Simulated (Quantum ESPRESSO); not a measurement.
**Core-hole calculation of the O K edge in K4Br2O (I4/mmm)**

What does one-electron theory with a core hole give for the O K edge of K4Br2O (I4/mmm)?

Calculated with Quantum ESPRESSO 7.5; X-ray absorption near-edge structure, plane-wave PAW LDA, one-electron final states by a Lanczos continued fraction.

### 1. The structure

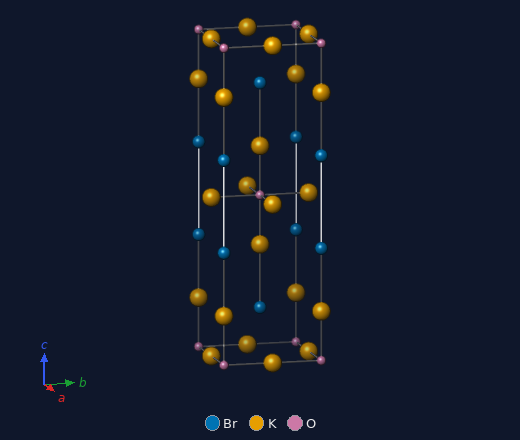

Start, viewed slightly off an axis; bromine blue, potassium orange, oxygen pink. This picture shows the conventional cell, with its axes. Some periodic images of atoms are drawn too.

### 2. Ground state of the crystal

The ground state comes first: it tells whether the system has a gap, which decides how the excited electron is treated.

The PAW data sets are made with ld1.x, with reconstruction data.

The input, scf.in:

```
&control
   calculation='scf', prefix='x', pseudo_dir='../pp', outdir='tmp', tprnfor=.true.
/
&system
   ibrav=0, nat=7, ntyp=3, nbnd=34
   ecutwfc=50, ecutrho=360
   occupations='smearing', smearing='mv', degauss=0.015
/
&electrons
   conv_thr=7.0e-08, electron_maxstep=120
   mixing_beta=0.5
/
ATOMIC_SPECIES
Br 1.0 Br.lda-n-kjpaw.UPF
K 1.0 K.lda-spn-kjpaw.UPF
O3 1.0 O.lda-n-kjpaw.UPF
CELL_PARAMETERS angstrom
  -2.57250000 2.57250000 8.26350000
  2.57250000 -2.57250000 8.26350000
  2.57250000 2.57250000 -8.26350000
ATOMIC_POSITIONS crystal
Br   0.64610000 0.64610000 0.00000000
Br   0.35390000 0.35390000 0.00000000
K    0.84470000 0.84470000 0.00000000
K    0.15530000 0.15530000 0.00000000
K    0.00000000 0.50000000 0.50000000
K    0.50000000 0.00000000 0.50000000
O3   0.00000000 0.00000000 0.00000000
K_POINTS automatic
7 7 7 0 0 0
```

On the command line:

```
OMP_NUM_THREADS=1 mpirun --oversubscribe --bind-to none -np 4 pw.x -nk 4 -in scf.in > scf.out
```

The log of the run:

```text
     [... banner and references ...]
using ibrav=0 with symmetry is DISCOURAGED, use correct ibrav instead

     G-vector sticks info
     --------------------

     Using Slab Decomposition

     bravais-lattice index     =            0
     lattice parameter (alat)  =      17.0621  a.u.
     unit-cell volume          =    1476.1531 (a.u.)^3
     number of atoms/cell      =            7
     number of atomic types    =            3
     number of electrons       =        56.00
     number of Kohn-Sham states=           34
     kinetic-energy cutoff     =      50.0000  Ry
     charge density cutoff     =     360.0000  Ry
     scf convergence threshold =      7.0E-08
     mixing beta               =       0.5000
     number of iterations used =            8  plain     mixing
     Exchange-correlation= SLA  PZ   NOGX NOGC
                           (   1   1   0   0   0   0   0)

     celldm(1)=  17.062139  celldm(2)=   0.000000  celldm(3)=   0.000000
     celldm(4)=   0.000000  celldm(5)=   0.000000  celldm(6)=   0.000000

     crystal axes: (cart. coord. in units of alat)
               a(1) = (  -0.284919   0.284919   0.915228 )
               a(2) = (   0.284919  -0.284919   0.915228 )
               a(3) = (   0.284919   0.284919  -0.915228 )

     reciprocal axes: (cart. coord. in units 2 pi/alat)
               b(1) = ( -0.000000  1.754887  0.546312 )
               b(2) = (  1.754887 -0.000000  0.546312 )
               b(3) = (  1.754887  1.754887  0.000000 )

     PseudoPot. #1 for Br:     Pseudo is Projector augmented-wave + core cor, Zval =  7.0

     ../pp/K.lda-spn-kjpaw.UPF
     Pseudo is Projector augmented-wave + core cor, Zval =  9.0
     Shape of augmentation charge: PSQ
     Using radial grid of 1165 points,  6 beta functions with:
                l(1) =   0
                l(2) =   0
                l(3) =   1
                l(4) =   1
                l(5) =   2
                l(6) =   2
     Q(r) pseudized with 0 coefficients

     ../pp/O.lda-n-kjpaw.UPF
     Pseudo is Projector augmented-wave + core cor, Zval =  6.0
     Shape of augmentation charge: PSQ
     Using radial grid of 1095 points,  4 beta functions with:
                l(1) =   0
                l(2) =   0
                l(3) =   1
                l(4) =   1
     Q(r) pseudized with 0 coefficients

     atomic species   valence    mass     pseudopotential
     Br                7.00     1.00000     Br( 1.00)
     K                 9.00     1.00000     K ( 1.00)
     O3                6.00     1.00000     O ( 1.00)

     16 Sym. Ops., with inversion, found

   Cartesian axes

     site n.     atom                  positions (alat units)
         1        Br     tau(   1) = (   0.0000000   0.0000000   1.1826580  )
         2        Br     tau(   2) = (  -0.0000000  -0.0000000   0.6477986  )
         3        K      tau(   3) = (   0.0000000   0.0000000   1.5461867  )
         4        K      tau(   4) = (   0.0000000   0.0000000   0.2842699  )
         5        K      tau(   5) = (   0.2849186   0.0000000   0.0000000  )
         6        K      tau(   6) = (   0.0000000   0.2849186   0.0000000  )
         7        O3     tau(   7) = (   0.0000000   0.0000000   0.0000000  )

     number of k points=    40  Marzari-Vanderbilt smearing, width (Ry)=  0.0150
                       cart. coord. in units 2pi/alat
        k(    1) = (   0.0000000   0.0000000   0.0000000), wk =   0.0058309
        k(    2) = (   0.2506982   0.2506982   0.0000000), wk =   0.0233236
        k(    3) = (   0.5013964   0.5013964   0.0000000), wk =   0.0233236
        k(    4) = (   0.7520945   0.7520945   0.0000000), wk =   0.0233236
        k(    5) = (   0.2506982  -0.0000000   0.0780445), wk =   0.0466472
[...]
k(   38) = (   0.2506982   1.2534909  -0.0000000), wk =   0.0466472
        k(   39) = (  -0.0000000  -0.0000000   0.4682673), wk =   0.0116618
[...]
iteration #  2     ecut=    50.00 Ry     beta= 0.50
     Davidson diagonalization with overlap
     ethr =  2.89E-03,  avg # of iterations =  5.5

     total energy              =    -875.24808505 Ry
     estimated scf accuracy    <       4.65879671 Ry

     iteration #  3     ecut=    50.00 Ry     beta= 0.50
     Davidson diagonalization with overlap
     ethr =  2.89E-03,  avg # of iterations =  5.0

     total energy              =    -876.24457299 Ry
     estimated scf accuracy    <       0.26907307 Ry

     iteration #  4     ecut=    50.00 Ry     beta= 0.50
     Davidson diagonalization with overlap
     ethr =  4.80E-04,  avg # of iterations =  2.1

     total energy              =    -876.16097352 Ry
     estimated scf accuracy    <       0.15561788 Ry

     iteration #  5     ecut=    50.00 Ry     beta= 0.50
     Davidson diagonalization with overlap
     ethr =  2.78E-04,  avg # of iterations =  4.7
     Minimization algorithm failed to find Fermi energy: reverting to bisection
     Possible cause: smearing is larger than the electronic band-gap.

     total energy              =    -876.19975129 Ry
     estimated scf accuracy    <       0.03067428 Ry

[...]
WARNING: integrated charge=    56.00343908, expected=    56.00000000

[...]
WARNING: integrated charge=    56.00129778, expected=    56.00000000

[...]
WARNING: integrated charge=    56.00124680, expected=    56.00000000

[...]
WARNING: integrated charge=    56.00058415, expected=    56.00000000

[...]
WARNING: integrated charge=    56.00047008, expected=    56.00000000

     total energy              =    -876.20221987 Ry
[...]
iteration # 11     ecut=    50.00 Ry     beta= 0.50
     Davidson diagonalization with overlap
     ethr =  7.21E-09,  avg # of iterations =  5.0

     WARNING: integrated charge=    56.00050163, expected=    56.00000000

     total energy              =    -876.20220701 Ry
     estimated scf accuracy    <       0.00000123 Ry

     iteration # 12     ecut=    50.00 Ry     beta= 0.50
     Davidson diagonalization with overlap
     ethr =  2.19E-09,  avg # of iterations =  5.0

     WARNING: integrated charge=    56.00046218, expected=    56.00000000

     total energy              =    -876.20221447 Ry
     estimated scf accuracy    <       0.00000022 Ry

     iteration # 13     ecut=    50.00 Ry     beta= 0.50
     Davidson diagonalization with overlap
     ethr =  3.88E-10,  avg # of iterations =  4.9

     End of self-consistent calculation

          k = 0.0000 0.0000 0.0000 (  8819 PWs)   bands (ev):

   -26.2614 -26.2564 -25.4457 -25.3691 -11.4137 -11.4031 -10.8576 -10.0398
   -10.0398 -10.0369 -10.0369  -9.8627  -9.3781  -9.3420  -9.3420  -9.2557
    -9.2303  -8.8882  -8.8882   0.0427   0.4978   0.4978   0.6511   0.6576
     0.6576   3.4313   3.9074   3.9074   4.7304   6.9234   6.9415   7.3068
     7.4605   8.1777

     [... bands of 39 further k-points ...]

     the Fermi energy is     4.5375 ev

     WARNING: integrated charge=    56.00045014, expected=    56.00000000

!    total energy              =    -876.20221164 Ry
     total all-electron energy =    -15367.791845 Ry
     estimated scf accuracy    <       0.00000001 Ry
     smearing contrib. (-TS)   =       0.00000477 Ry
     internal energy E=F+TS    =    -876.20221640 Ry

     The total energy is F=E-TS. E is the sum of the following terms:
     one-electron contribution =    -143.49994481 Ry
     hartree contribution      =      93.44994867 Ry
     xc contribution           =     -69.35385343 Ry
     ewald contribution        =    -200.32438584 Ry
     one-center paw contrib.   =    -556.47398099 Ry

     convergence has been achieved in  13 iterations

     Forces acting on atoms (cartesian axes, Ry/au):

     atom    1 type  1   force =     0.00000000    0.00000000   -0.00412765
     atom    2 type  1   force =    -0.00000000   -0.00000000    0.00412765
     atom    3 type  2   force =     0.00000000    0.00000000    0.00577308
     atom    4 type  2   force =    -0.00000000   -0.00000000   -0.00577308
     atom    5 type  2   force =    -0.00000000   -0.00000000   -0.00000000
     atom    6 type  2   force =     0.00000000    0.00000000    0.00000000
     atom    7 type  3   force =     0.00000000    0.00000000    0.00000000

     Total force =     0.010037     Total SCF correction =     0.000198

     XML data file, charge density, pseudopotentials, collected wavefunctions

=------------------------------------------------------------------------------=
   JOB DONE.
=------------------------------------------------------------------------------=
```

Wall time 3.1 min (4 MPI ranks of Intel Xeon Platinum 8488C (Sapphire Rapids), shared host); peak memory 0.39 GiB.

Absorbing atoms carry a label of their own (element plus a letter or digit), as the spectrum program needs them as separate species.

The mesh shows a gap of 0.82 eV, so the hole is first treated in a charged cell, without the excited electron.

### 3. Spectrum without a core hole, 

Without a hole the spectrum is the empty density of states of the right symmetry on the absorber, weighted by matrix elements. It needs only the small cell and serves as the baseline.

The input, xspectra.in:

```
&input_xspectra
   calculation='xanes_dipole', edge='K'
   prefix='x', outdir='tmp', xiabs=3, xe0=4.3189
   xonly_plot=.false., x_save_file='xanes.sav'
   xniter=3000, xcheck_conv=20, xerror=0.005
   xcoordcrys=.false., xepsilon(1)=1, xepsilon(2)=0, xepsilon(3)=0
/
&plot
   xnepoint=413, xemin=-10, xemax=45, terminator=.true., cut_occ_states=.true.
   xgamma=0.4
/
&pseudos
   filecore='../O.wfc'
/
&cut_occ
   cut_desmooth=0.1, cut_stepl=0.05, cut_stepu=0.05, cut_ierror=1e-5
/
6 6 6 0 0 0
```

On the command line:

```
OMP_NUM_THREADS=1 mpirun --oversubscribe --bind-to none -np 4 xspectra.x -nk 4 -in xspectra.in > xspectra.out
```

The log of the run:

```text
     [... banner and references ...]
Reading input_file

     calculation: xanes_dipole

     xepsilon  [cartesian coordinates]:   1.000000   0.000000   0.000000

     xonly_plot: FALSE
        => complete calculation: Lanczos + spectrum plot

     filecore (core-wavefunction file): ../O.wfc

     main plot parameters:
        cut_occ_states: TRUE
        gamma_mode:  constant
        -> using xgamma [eV]:  0.40
        xemin [eV]: -10.00
        xemax [eV]:  45.00
        xnepoint:  413
        xe0 [eV]:   4.318900 (energy zero read in input file)

[...]
|-------------------------------------------------------------
 okvan= T
        |   Norm of the initial Lanczos vector: 0.11467289E+00
[...]
!   => CONVERGED at iter    400 with error=  0.00356594
        |-------------------------------------------------------------
     [... 43 further k-points ...]
        ! k-point #    46:  ( 1.1699,  1.1699,  0.1821),  0.0093,   1
        |-------------------------------------------------------------
 okvan= T
        |   Norm of the initial Lanczos vector: 0.11467706E+00
[...]
|   Estimated error at iter    460:   0.00524197
        |   Estimated error at iter    480:   0.00941801
```

Run time: 12 min. Hardware: 4 MPI ranks; peak memory 0.05 GiB.

The run was cut off at its time limit.

The time allowed ran out, so this step gives no result.

### 4. Reference energy of the supercell

The photon energy needs a difference of total energies, so the cell and mesh of the coming hole run are first run without a hole.

The input, scf.in:

```
&control
   calculation='scf', prefix='x', pseudo_dir='../pp', outdir='tmp', tprnfor=.true.
/
&system
   ibrav=0, nat=14, ntyp=3, nbnd=60
   ecutwfc=50, ecutrho=360
   occupations='fixed'
/
&electrons
   conv_thr=1.4e-07, electron_maxstep=120
   mixing_beta=0.5
/
ATOMIC_SPECIES
Br 1.0 Br.lda-n-kjpaw.UPF
K 1.0 K.lda-spn-kjpaw.UPF
O 1.0 O.lda-n-kjpaw.UPF
CELL_PARAMETERS angstrom
  5.14500000 -5.14500000 0.00000000
  5.14500000 5.14500000 0.00000000
  -2.57250000 2.57250000 8.26350000
ATOMIC_POSITIONS crystal
Br   0.64610000 0.00000000 0.29220000
Br   0.14610000 0.50000000 0.29220000
Br   0.35390000 0.00000000 0.70780000
Br   0.85390000 0.50000000 0.70780000
K    0.84470000 0.00000000 0.68940000
K    0.34470000 0.50000000 0.68940000
K    0.15530000 0.00000000 0.31060000
K    0.65530000 0.50000000 0.31060000
K    0.25000000 0.25000000 0.00000000
K    0.75000000 0.75000000 0.00000000
K    0.75000000 0.25000000 0.00000000
K    0.25000000 0.75000000 0.00000000
O    0.00000000 0.00000000 0.00000000
O    0.50000000 0.50000000 0.00000000
K_POINTS automatic
3 3 3 0 0 0
```

On the command line:

```
OMP_NUM_THREADS=1 mpirun --oversubscribe --bind-to none -np 4 pw.x -nk 4 -in scf.in > scf.out
```

The log of the run:

```text
     [... banner and references ...]
[banner, memory and clock lines left out]
Found identity + ( -0.5000  0.5000  0.0000) symmetry
     This is a supercell, fractional translations are disabled
     using ibrav=0 with symmetry is DISCOURAGED, use correct ibrav instead

     G-vector sticks info

     bravais-lattice index     =            0
     lattice parameter (alat)  =      13.7499  a.u.
     unit-cell volume          =    2952.3061 (a.u.)^3
     number of atoms/cell      =           14
[...]
Forces acting on atoms (cartesian axes, Ry/au):

     atom    1 type  1   force =     0.00000000    0.00000000   -0.00406985
     atom    2 type  1   force =     0.00000000    0.00000000   -0.00407006
     atom    3 type  1   force =     0.00000000    0.00000000    0.00406985
[...]
atom   13 type  3   force =     0.00000000    0.00000000    0.00000000
     atom   14 type  3   force =     0.00000000    0.00000000    0.00000000

     Total force =     0.013733     Total SCF correction =     0.000187

     XML data file, charge density, pseudopotentials, collected wavefunctions
[key lines of the parts left out:]
!    total energy              =   -1752.40465166 Ry
convergence has been achieved in  13 iterations
```

Wall time 76 s (4 MPI ranks); peak memory 0.57 GiB; 5.1 min of CPU time.

Reference energy: -418178.923 eV with the cores included.

### 5. The atom with a core hole

The final state has one core electron fewer, so a PAW data set is made for an atom with that hole.

The input, O.lda-n-kjpaw-1sch.ld1.in:

```
&input
   title='O', zed=8., rel=1, iswitch=3, dft='PZ',
   config='1s1 2s2 2p5'
/
&inputp
   file_pseudopw='O.lda-n-kjpaw-1sch.UPF', author='',
   lpaw=.true.,
   pseudotype=3,
   lloc=-1,
   rcloc=1.1,
   which_augfun='PSQ',
   rmatch_augfun_nc=.true.,
   nlcc=.true.,
   new_core_ps=.true.,
   rcore=0.7,
   tm=.true.,
   zval=7,
   lgipaw_reconstruction=.true., use_paw_as_gipaw=.true.
/
4
2S  1  0  2.00  0.00  1.00  1.30  0.0
2S  1  0  0.00  1.00  1.00  1.30  0.0
2P  2  1  5.00  0.00  0.90  1.35  0.0
2P  2  1  0.00  0.05  0.90  1.35  0.0
```

On the command line:

```
ld1.x < O.lda-n-kjpaw-1sch.ld1.in > O.lda-n-kjpaw-1sch.ld1.out
```

The log of the run:

```text
     [... banner and references ...]
PAW data will be used for GIPAW calculation
     --------------------------- All-electron run ----------------------------

     O
     scalar relativistic calculation

     atomic number is  8.00
     dft =PZ   lsd =0 sic =0 latt =0  beta=0.20 tr2=1.0E-14
     Exchange-correlation= PZ
                           (   1   1   0   0   0   0   0)
     mesh =1095 r(mesh) =  99.04343 a.u. xmin = -7.00 dx = 0.01250
     1 Ry =  13.60569312 eV, c = 137.03599908

     n l     nl                  e(Ry)          e(Ha)          e(eV)
     1 0     1S 1( 1.00)       -41.9355       -20.9678      -570.5619
     2 0     2S 1( 2.00)        -1.9275        -0.9637       -26.2246
     2 1     2P 1( 5.00)        -0.8665        -0.4332       -11.7888

     final scf error:  4.0E-15 reached in  24 iterations

     Etot =    -110.050736 Ry,     -55.025368 Ha,   -1497.316544 eV

     Ekin =     109.503055 Ry,      54.751527 Ha,    1489.864957 eV
     Encl =    -270.735536 Ry,    -135.367768 Ha,   -3683.544616 eV
     Eh   =      63.959833 Ry,      31.979916 Ha,     870.217855 eV
     Exc  =     -12.778088 Ry,      -6.389044 Ha,    -173.854739 eV

     normalization and overlap integrals

     s(1S/1S) =  1.000000  <r> =   0.1934  <r2> =    0.0503  r(max) =   0.1266
     s(1S/2S) = -0.000240
     s(2S/2S) =  1.000000  <r> =   1.0741  <r2> =    1.4086  r(max) =   0.8151
     s(2P/2P) =  1.000000  <r> =   1.0981  <r2> =    1.6070  r(max) =   0.7104

     ------------------------ End of All-electron run ------------------------

     --------------------- Generating PAW atomic setup --------------------

      Generating local potential from pseudized AE potential:
      Matching radius rcloc =   1.1000

[...]
(   1   1   0   0   0   0   0)
     mesh =1095 r(mesh) =  99.04343 a.u. xmin = -7.00 dx = 0.01250
     1 Ry =  13.60569312 eV, c = 137.03599908

     n l     nl                  e(Ry)          e(Ha)          e(eV)
[...]
final scf error:  4.0E-15 reached in  24 iterations

     Etot =    -110.050736 Ry,     -55.025368 Ha,   -1497.316544 eV

     Ekin =     109.503055 Ry,      54.751527 Ha,    1489.864957 eV
     Encl =    -270.735536 Ry,    -135.367768 Ha,   -3683.544616 eV
     Eh   =      63.959833 Ry,      31.979916 Ha,     870.217855 eV
     Exc  =     -12.778088 Ry,      -6.389044 Ha,    -173.854739 eV

     normalization and overlap integrals

     s(1S/1S) =  1.000000  <r> =   0.1934  <r2> =    0.0503  r(max) =   0.1266
     s(1S/2S) = -0.000240
     s(2S/2S) =  1.000000  <r> =   1.0741  <r2> =    1.4086  r(max) =   0.8151
     s(2P/2P) =  1.000000  <r> =   1.0981  <r2> =    1.6070  r(max) =   0.7104

     ------------------------ End of All-electron run ------------------------

     ---------------------- Testing the pseudopotential ----------------------

     O
     scalar relativistic calculation

     atomic number is  8.00   valence charge is  7.00
     dft = SLA  PZ   NOGX NOGC   lsd =0 sic =0 latt =0  beta=0.20 tr2=1.0E-14
     mesh =1095 r(mesh) =  99.04343 xmin = -7.00 dx = 0.01250

     n l     nl             e AE (Ry)        e PS (Ry)    De AE-PS (Ry)
     1 0     2S   1( 2.00)       -1.92747       -1.92748        0.00000
     2 1     2P   1( 5.00)       -0.86646       -0.86647        0.00001

     eps = 5.9E-18  iter =  4

     Etot =    -110.050736 Ry,     -55.025368 Ha,   -1497.316544 eV
     Etotps =   -50.907907 Ry,     -25.453954 Ha,    -692.637362 eV

     Ekin =      48.297585 Ry,      24.148792 Ha,     657.122117 eV
     Encl =    -128.150435 Ry,     -64.075217 Ha,   -1743.575486 eV
     Ehrt =      41.723026 Ry,      20.861513 Ha,     567.670689 eV
     Ecxc =     -12.778083 Ry,      -6.389042 Ha,    -173.854681 eV
     (Ecc =      -0.066544 Ry,      -0.033272 Ha,      -0.905381 eV)

     ---------------------- End of pseudopotential test ----------------------
```

Run time: 0.95 s. Hardware: 1 MPI rank; peak memory 0.12 GiB.

Removing the core electron and adding it to the valence shell costs the free atom 530.6 eV.

(Part 1 of 3 ends here.)

[Banner, clock and machine lines of the logs are left out without a mark of their own.]

[Logs are printed without paths, hosts, clocks, repeated set-up lines and the standing remarks that a program may print on its own settings, such as how far it seeks lower states.]

[Hosts, paths, dates, database ids (printed as entryN), source tags and the programs' standing remarks are cut or masked in the printed files.]

[Lists of maxima count a maximum above −3 eV only where it reaches 4 % of the highest in the window and stands out from its surroundings by 2 % of it (1.5 % where it reaches 55 %); shoulders and weaker maxima are passed over, and of the rest the first, up to two pre-edge ones and the few strongest are named.]
